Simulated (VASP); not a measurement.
# Bands of CdS along high-symmetry lines

CdS in the cubic space group Fm3̄m, with a = 5.506 Å. The plot shows bands computed with r²SCAN and spin–orbit coupling in VASP (a plane-wave cutoff of 350 eV and 6 × 6 × 6 k-points). Dots are the computed points. Zero is the top of the valence band.

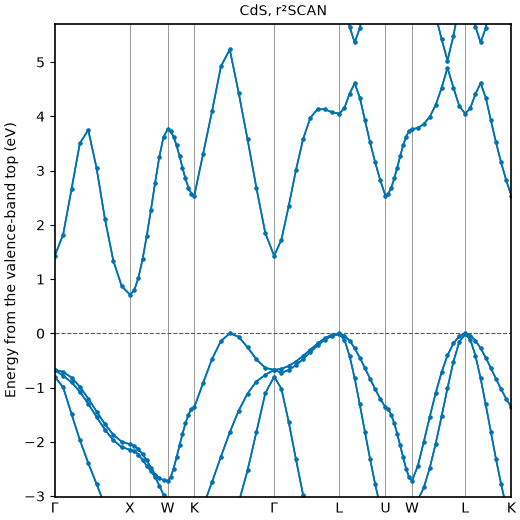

## Questions

1. Where on the path is the highest filled state?
2. Where does the lowest empty state lie?
3. Is the gap on this path direct, and how large is it?

## Answers

1. At L.
2. At X.
3. Indirect, 0.71 eV; the smallest vertical gap is 2.10 eV.

CdS normally takes another structure (P6₃mc).

Measured cost: 50 s on 4 MPI ranks of Intel Xeon 6975P-C (Granite Rapids), shared host (VASP, SCF and bands, r2SCAN, spin-orbit, CdS, 2 atoms, k-mesh 6×6×6, cutoff 350 eV).
